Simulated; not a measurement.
# Single-point calculation, with input and output: C₆H₁₂S

C₆H₁₂S, SMILES CSC1CCCC1, computed with RHF-CCSD(T), frozen core/def2-TZVPP.

The geometry comes from this level: PBE0-D4/def2-TZVP.

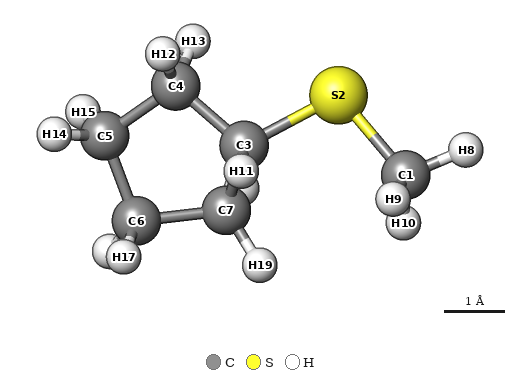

Fig. 1: The structure (ball-and-stick view, seen at a tilt; atoms are numbered from 1 in the order of the input). Bond lengths as drawn: C–C 1.52 to 1.54 Å, C–H 1.09 to 1.10 Å and C–S 1.80 Å.

## Results in brief

```json
{"quantity": "outcome", "value": "converged"}
{"quantity": "total energy", "value": "−17229.1954 eV"}
{"quantity": "mean-field energy", "value": "−17192.7249 eV"}
{"quantity": "CCSD correlation", "value": "−34.9535 eV"}
{"quantity": "(T) correction", "value": "−1.5170 eV"}
{"quantity": "T1 diagnostic", "value": "0.009"}
{"quantity": "SCF solution under orbital rotations", "value": "stable"}
{"quantity": "HOMO", "value": "−8.96 eV"}
{"quantity": "LUMO", "value": "3.60 eV"}
{"quantity": "hardware", "value": "2 CPU threads and a GPU, shared host"}
{"quantity": "wall time", "value": "18 s (CPU time 13 s)"}
{"quantity": "peak memory", "value": "0.88 GiB"}
```

## Input file
```yaml
crystal:
  periodic: [false, false, false]
  atoms:
    - {symbol: C, position_ang: [1.284219, -2.263084, -1.545326]}
    - {symbol: S, position_ang: [1.244641, -0.474828, -1.714767]}
    - {symbol: C, position_ang: [0.528899, -0.007248, -0.129799]}
    - {symbol: C, position_ang: [0.509830, 1.518590, 0.011154]}
    - {symbol: C, position_ang: [-0.650444, 1.828936, 0.980487]}
    - {symbol: C, position_ang: [-1.320259, 0.478216, 1.280757]}
    - {symbol: C, position_ang: [-0.921132, -0.411007, 0.108707]}
    - {symbol: H, position_ang: [1.772914, -2.656561, -2.437240]}
    - {symbol: H, position_ang: [1.865804, -2.560810, -0.670297]}
    - {symbol: H, position_ang: [0.280712, -2.685973, -1.482349]}
    - {symbol: H, position_ang: [1.155063, -0.440200, 0.659423]}
    - {symbol: H, position_ang: [1.471455, 1.900907, 0.355868]}
    - {symbol: H, position_ang: [0.320737, 1.969385, -0.967556]}
    - {symbol: H, position_ang: [-0.301449, 2.315868, 1.892928]}
    - {symbol: H, position_ang: [-1.360973, 2.513714, 0.512534]}
    - {symbol: H, position_ang: [-2.401855, 0.559951, 1.404997]}
    - {symbol: H, position_ang: [-0.922299, 0.057801, 2.209604]}
    - {symbol: H, position_ang: [-1.510261, -0.167317, -0.781787]}
    - {symbol: H, position_ang: [-1.045613, -1.476342, 0.312663]}
basis:
  gaussian: {orbitals: def2-TZVPP}
correlation: {method: ccsd_t}
output: {orbitals: {seedname: orbitals}}
```

Launch command:
```bash
dft run in.yaml --threads 2 --pin off --events-out ev --progress --plain --max-ram 32768MiB --backend cuda --devices 0, --max-vram 18GiB
```

## Output
```
Functional definition: HF
  name "HF"
  cite "Fock, Z. Phys. 61, 126 (1930) doi:10.1007/BF01340294"
  parent pbe
  exchange = exact_x
  correlation = 0
2301 factors; integrals over basis functions are off by at most 1.1e-3 eV
mean field evaluation 1: about -17187.1243 eV, gradient 4.3e1 eV
mean field evaluation 2: about -17187.5055 eV, gradient 4.3e1 eV
mean field evaluation 4: about -17192.6103 eV, gradient 6.0e0 eV
mean field evaluation 8: about -17192.7244 eV, gradient 3.6e-1 eV
mean field evaluation 16: about -17187.1252 eV, gradient 4.3e1 eV
mean field -17192.72490022 eV, -631.8209864355 hartree, gradient 1.9e-6 eV, S^2 0.000000; 0 other end points of the search recorded, 0 dependent functions left out
11 core orbitals not correlated: weight in the atoms' cores, before any rotation towards them, 1.000 or more for the frozen orbitals, at most 0.000 for the correlated occupied ones
reference -17192.72490022 eV, -631.8209864355 hartree; 21, 21 occupied and 364, 364 virtual orbitals, 2301 factors
second order -33.03777229 eV of doubles, -0.00000000 eV of singles
cycle   1  -34.01335467 eV  change   -9.8e-1 eV  update   1.1e-1
cycle   2  -34.82949771 eV  change   -8.2e-1 eV  update   3.2e-2
cycle   3  -34.95779585 eV  change   -1.3e-1 eV  update   1.3e-2
cycle   4  -34.95291221 eV  change    4.9e-3 eV  update   2.8e-3
cycle   5  -34.95339186 eV  change   -4.8e-4 eV  update   1.1e-3
cycle   6  -34.95359934 eV  change   -2.1e-4 eV  update   2.7e-4
cycle   7  -34.95348181 eV  change    1.2e-4 eV  update   1.1e-4
cycle   8  -34.95346849 eV  change    1.3e-5 eV  update   3.9e-5
```

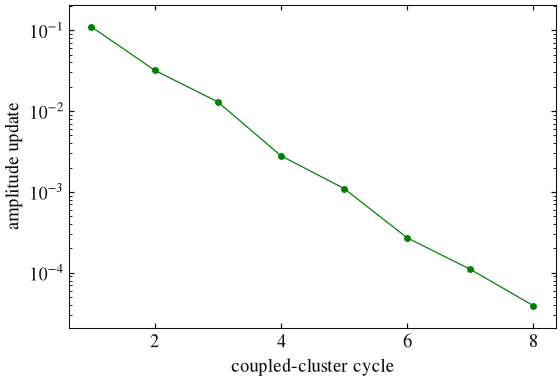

Fig. 2: Convergence of the coupled-cluster equations: amplitude update against the coupled-cluster cycle. The residual falls at every step.

```
perturbative correction -1.51699644 eV, -0.0557485907 hartree
Total energy: -17229.19536514 eV, -633.1612513009 hartree
```

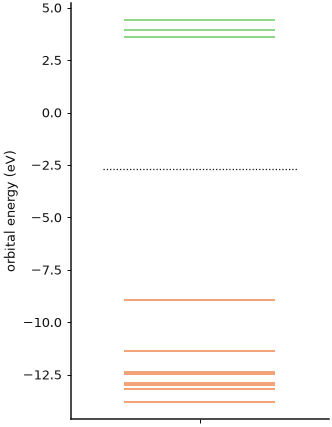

Fig. 3: Orbital energies near the frontier; the dotted line parts filled from empty levels, and levels within 0.02 eV of each other stand side by side. Highest filled −8.96 eV, lowest empty 3.60 eV, 12.56 eV apart.

Hardware: one NVIDIA H100 GPU, with 2 threads of AMD EPYC 7R13. The machine and GPU were shared, and the program was a development build.
